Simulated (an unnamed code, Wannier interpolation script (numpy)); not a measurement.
# Strain and the Hall conductivities of TaC, part 2 of 2

Aim: follow the Hall conductivities of TaC as the cell is strained.

unnamed code; PBEsol, plane waves, spinors with spin–orbit coupling; Wannier interpolation.

So far. Step 7 (Sums over the zone): The model follows the run's bands within 1.5 eV of the Fermi energy to 24 meV r.m.s. and 77 meV at worst, inside the 50 and 400 meV that were set as limits. Step 7 (Sums over the zone): On the meshes from coarse to fine the spin Hall component z:xy at 300 K reads -249, -255 and -250 (hbar/e) S/cm. The last step changes it by about 2 %, so at the Fermi energy the sum has settled for this model.

The database entry behind the starting cell differs from later determinations by our own check (0.1 to 0.3 % short, probably kX units), so it need not match the best structure at ambient conditions.

**8. The state with spin–orbit coupling, the unnamed code**

Level of this step: PBEsol plane-wave DFT on spinors with spin-orbit coupling, PAW potentials (unnamed code).

The cell is changed (axial strain -0.040, counted from the unstrained cell), and the chain is run anew.

The cell differs from the one that the last finished run ended in (a 3.080 → 3.115 Å, b 3.080 → 3.115 Å, c 3.080 → 3.209 Å, α 60.0 → 59.0°, β 60.0 → 59.0°, γ 60.0 → 62.0°).

input.yaml reads:

```yaml
crystal:
  lattice:
    - [0.0, 2.26883987, 2.13408]
    - [2.26883987, 0.0, 2.13408]
    - [2.26883987, 2.26883987, 0.0]
  atoms:
    - { symbol: Ta, position: [0.0, 0.0, 0.0] }
    - { symbol: C, position: [0.5, 0.5, 0.5] }
kpoints:
  mp_grid: { grid: [8, 8, 8] }
  band_path:
    path:
      - [0.0, 0.0, 0.0]
      - [0.0, 0.5, 0.5]
      - [0.25, 0.75, 0.5]
      - [0.0, 0.5, 0.0]
      - [0.0, 0.0, 0.0]
      - [0.5, 0.5, 0.0]
    npoints: 15
scf:
  occupations: { method: fermi_dirac, width: 0.05 }
  n_extra_bands: 19
  max_iter: 120
hamiltonian:
  xc: pbesol
magnetization:
  noncollinear: true
  spin_orbit: true
output:
  write_bands: true
  eigenvalues: true
checkpoint:
  write: ck
```

Run with:

```
$ dft run input.yaml --threads 4 --pin off --max-ram 9216MiB --backend cpu --events-out ev --progress --plain --runs-dir out
```

Numbers of over 12 decimals in the logs are rounded to 6 here.

Output:

```text
[...]
Crystal: 2 atoms, lattice volume = 21.971 Å³
Basis set: ecut = 420 eV, 427 PW (Γ)
Bands: 36, of which v1, the nominal top of the filled ones, is band 17 counted from 1 (16 counted from 0)
Symmetry: 16 space group operations + 16 with time reversal
[...]
k-points: 59 of 512
Projection manifold: j_resolved (fully-relativistic pseudo-atomic orbitals)
[...]
k-point 0: bands = [... 13 lower, 18.4617, 19.1513, 19.1513, 19.3333, 19.3333, 19.4772, 19.4772, 19.8164, ... 15 higher]
  k-point 1: bands = [... 13 lower, 17.2923, 17.7016, 17.7016, 19.2087, 19.2087, 19.4808, 19.4808, 20.3620, ... 15 higher]
  k-point 2: bands = [... 13 lower, 15.7136, 15.9979, 15.9979, 20.3757, 20.3757, 20.4732, 20.4732, 21.1036, ... 15 higher]
  k-point 58: bands = [... 13 lower, 15.7327, 17.8531, 17.8531, 18.2362, 18.2362, 22.6985, 22.6985, 23.9047, ... 15 higher]
[key lines of the parts left out:]
SCF converged after 7 iterations
Magnetization: |M| = 0.0000 μB,  M = (+0.0000, +0.0000, +0.0000) μB
Free energy (F): -10076.522538 eV
Fermi energy:    20.007883 eV
```

It took 2.7 s on 4 threads of Intel Xeon Platinum 8488C (Sapphire Rapids), shared host; peak memory 0.5 GiB.

This step gave:

```
Fermi energy : 20.01 eV
```

The run, held to time reversal, converged; its Fermi energy lies at 20.01 eV on this program's zero.

**9. Wannier functions**

The Wannier step is made anew for this run.

Trial orbitals: Ta 6s, Ta 6p, Ta 5d, C 2s and C 2p (26 spinor functions). The windows are counted from the Fermi energy of the run before: outer to 48.0 eV above it, frozen to 3.0 eV.

input.yaml, the sections that differ from step 8:

```yaml
kpoints:
  mp_grid: { grid: [8, 8, 8] }
checkpoint:
  read: ck
output:
  wannier:
    kmesh: [5, 5, 5]
    projections:
      - { species: Ta, l: s, shell: 6 }
      - { species: Ta, l: p, shell: 6 }
      - { species: Ta, l: d, shell: 5 }
      - { species: C, l: s, shell: 2 }
      - { species: C, l: p, shell: 2 }
    seedname: w
    disentanglement: { window: [5.04, 68.01], frozen_window: [5.04, 23.01] }
# crystal, scf, hamiltonian, magnetization: as in step 8
```

Output:

```text
[...]
Crystal: 2 atoms, lattice volume = 21.971 Å³
Basis set: ecut = 420 eV, 427 PW (Γ)
Bands: 36, of which v1, the nominal top of the filled ones, is band 17 counted from 1 (16 counted from 0)
Symmetry: 16 space group operations + 16 with time reversal
[...]
k-points: 59 of 512
Projection manifold: j_resolved (fully-relativistic pseudo-atomic orbitals)
[...]
k-point 0: bands = [... 13 lower, 18.4617, 19.1513, 19.1513, 19.3333, 19.3333, 19.4772, 19.4772, 19.8164, ... 15 higher]
  k-point 1: bands = [... 13 lower, 17.2923, 17.7016, 17.7016, 19.2087, 19.2087, 19.4808, 19.4808, 20.3620, ... 15 higher]
  k-point 2: bands = [... 13 lower, 15.7136, 15.9979, 15.9979, 20.3757, 20.3757, 20.4733, 20.4733, 21.1036, ... 15 higher]
  k-point 58: bands = [... 13 lower, 15.7327, 17.8531, 17.8531, 18.2362, 18.2362, 22.6986, 22.6986, 23.9047, ... 15 higher]
[key lines of the parts left out:]
SCF converged after 2 iterations
Magnetization: |M| = 0.0000 μB,  M = (+0.0000, +0.0000, +0.0000) μB
Free energy (F): -10076.522538 eV
Fermi energy:    20.007888 eV
```

Elapsed: 10 s, on 4 threads; peak memory 0.77 GiB; 25 s of CPU time.

The run wrote the overlaps, projections and energies for the next step.

**10. Sums over the zone**

The script again builds its own model from the overlaps and sums it.

berry.in reads:

```
seed = w
model = projections
fermi_energy = 20.00788
temperature = 300
threads = 4
electrons = 9
meshes = 25 25 25  55 55 55  80 80 80
reduce_mesh = true
outer_window = 5.04 67.09
frozen_window = 5.04 23.01
subspace_iterations = 15
spread_steps = 150
start = atomic
broadening = 0.2
bands_file = bands.tsv
path = 0 0 0  0 0.5 0.5  0.25 0.75 0.5  -0 0.5 -0  0 0 0  0.5 0.5 0
check_window = 1.5
```

Run with:

```
$ python berry.py berry.in
```

Output:

```text
Wannier interpolation of Berry-phase quantities

 bands 70, functions 26, k-points 125 (5 5 5), neighbours 12
 states in the outer window: 54 to 60; frozen: 10 to 18
 subspace: Omega_I = 19.0154 A^2 after 15 iterations; least singular value of the projections 6.15e-02; spread descent 19 steps; share on the trial orbitals 0.9877
 total spread 31.6804 A^2
   n      centre (A)                     spread (A^2)
   1    0.0000    0.0000    0.0000     1.7543
   2    0.0000    0.0000    0.0000     1.7543
   3    0.0000    0.0000    0.0000     1.8848
   4    0.0000    0.0000    0.0000     1.8848
   5    0.0000    0.0000    0.0000     1.8763
   6    0.0000    0.0000    0.0000     1.8763
[...]
sums are averaged over 32 operations of the point group (16 with time reversal)
 Fermi level of the model for 9 electrons at 300 K: 19.9959 eV (-12 meV from the typed one)

 bands on the path within 1.5 eV of the Fermi level: miss against the run's own, r.m.s. 29.9 meV, largest 101 meV (400 levels)
 model ready after 11 s

 anomalous Hall conductivity at the Fermi level (S/cm)
   mesh            T = 0: yz          zx          xy    |  T: yz          zx          xy       seconds   points summed
   25   25   25          0.0         0.0         0.0  |         0.0         0.0         0.0       5.4     15625
   55   55   55          0.0         0.0         0.0  |         0.0         0.0         0.0       5.3     15750
   80   80   80          0.0         0.0         0.0  |         0.0         0.0         0.0      14.0     43625
 mesh 25 25 25: spin Hall z:xy x:yz y:zx    -299.7    -234.4    -236.7; orbital    1952.3    2475.3    2201.3; Nernst   0.000   0.000   0.000
 mesh 55 55 55: spin Hall z:xy x:yz y:zx    -300.1    -229.8    -221.6; orbital    1952.8    2478.2    2196.2; Nernst   0.000   0.000   0.000
 mesh 80 80 80: spin Hall z:xy x:yz y:zx    -303.6    -232.6    -233.0; orbital    1951.6    2478.1    2198.6; Nernst   0.000   0.000   0.000
 largest part removed by the averaging on the shifted mesh 25 25 25 (noise of model and mesh): ahc 0, shc 8, ohc 98

 at the Fermi level, T = 300 K: states below 9.001, density of states 0.635 /eV a cell
[...]
plasma energies xx yy zz (eV):    8.035    8.035    8.529
[...]
spin Hall conductivity ((hbar/e) S/cm); rows current, columns field
   x         0.0        0.0        0.0
             0.0        0.0     -232.6
             0.0      233.0        0.0
   y         0.0        0.0      232.6
             0.0        0.0        0.0
          -233.0        0.0        0.0
   z         0.0     -303.6        0.0
           303.6        0.0        0.0
             0.0        0.0        0.0
 orbital (atom-centred) Hall conductivity ((hbar/e) S/cm); rows current, columns field
   x         0.0        0.0        0.0
             0.0        0.0     2478.1
             0.0    -2198.6        0.0
   y         0.0        0.0    -2478.1
             0.0        0.0        0.0
          2198.6        0.0        0.0
   z         0.0     1951.6        0.0
         -1951.6        0.0        0.0
             0.0        0.0        0.0
[...]
done after 36 s
```

The job ended after 36 s (4 threads; peak memory 0.59 GiB).

The model follows the run's bands within 1.5 eV of the Fermi energy to 30 meV r.m.s. and 101 meV at worst, inside the 50 and 400 meV that were set as limits.

On the meshes from coarse to fine the spin Hall component z:xy at 300 K reads -300, -300 and -304 (hbar/e) S/cm. The last step changes it by about 1 %, so at the Fermi energy the sum has settled for this model.

**11. Trends**

```
                 run  spin Hall conductivity ((hbar/e) S/cm)  miss along the path near the Fermi energy, r.m.s. (eV)  core-minutes
          unstrained                                    -260                                                  0.0224           2.8
volume strain -0.060                                    -250                                                  0.0235           2.6
 axial strain -0.040                                    -304                                                  0.0299           3.3
```

The runs together, line z:xy. The spin Hall conductivity, z:xy by shift of the Fermi energy, zero at the neutral filling; values in (hbar/e) S/cm:

```
shift of the Fermi energy (eV)  unstrained  volume strain -0.060  axial strain -0.040
                         -1.50        -456                  -444                 -244
                         -1.25        -323                  -284                 -217
                         -1.00        -274                  -312                 -278
                         -0.75        -358                  -335                 -534
                         -0.50        -286                  -274                 -409
                         -0.25        -267                  -258                 -332
                          0.00        -260                  -250                 -304
                          0.25        -262                  -249                 -296
                          0.50        -279                  -259                 -278
                          0.75        -308                  -283                 -347
                          1.00        -363                  -323                 -398
                          1.25        -371                  -377                 -326
                          1.50        -352                  -399                 -264
```

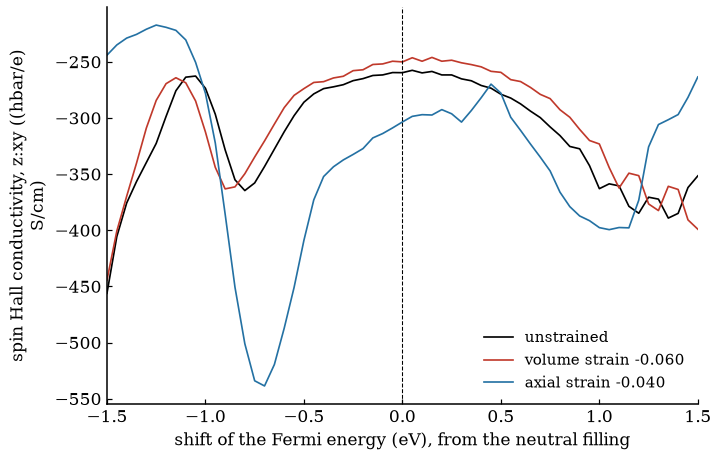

Spin Hall conductivity, z:xy against shift of the Fermi energy.

The three components z:xy, x:yz and y:zx, in (ħ/e) S/cm:

```
                 run  z:xy  x:yz  y:zx
          unstrained  -260  -260  -260
volume strain -0.060  -250  -250  -250
 axial strain -0.040  -304  -233  -233
```

**12. What came out**

```yaml
spin_hall_conductivity_z_xy_unstrained: -260 (hbar/e) S/cm
spin_hall_conductivity_z_xy_volume_strain_minus_0p060: -250 (hbar/e) S/cm
spin_hall_conductivity_z_xy_axial_strain_minus_0p040: -304 (hbar/e) S/cm
```

What this shows: The component that moves most, z:xy, spans -304 to -250 (ħ/e) S/cm over the 3 runs whose values stand. Atoms moved with the cell and were not relaxed. The key l_leaves_out is set in some of the runs alone, so the orbital Hall values in their logs rest on different operators. Axial strain changes the main axis by the stated share at fixed volume. Only the intrinsic part is computed; wherever there are carriers, scattering adds side-jump and skew parts of either sign.

[Logs and program files are shortened in this print: banners, set-up blocks, solver, clock and traceback lines can be left out without a mark of their own.]

[Logs are printed without paths, hosts, clocks, repeated set-up lines and the standing remarks that a program may print on its own settings, such as how far it seeks lower states.]

[Hosts, paths, dates, database ids (printed as entryN), source tags and the programs' standing remarks are cut or masked in the printed files.]

[Where a cell is said to come from a database of computed structures, the database is the Materials Project.]

[Lattice constants of own cells that a recipe calls measured were typed without a cited source.]
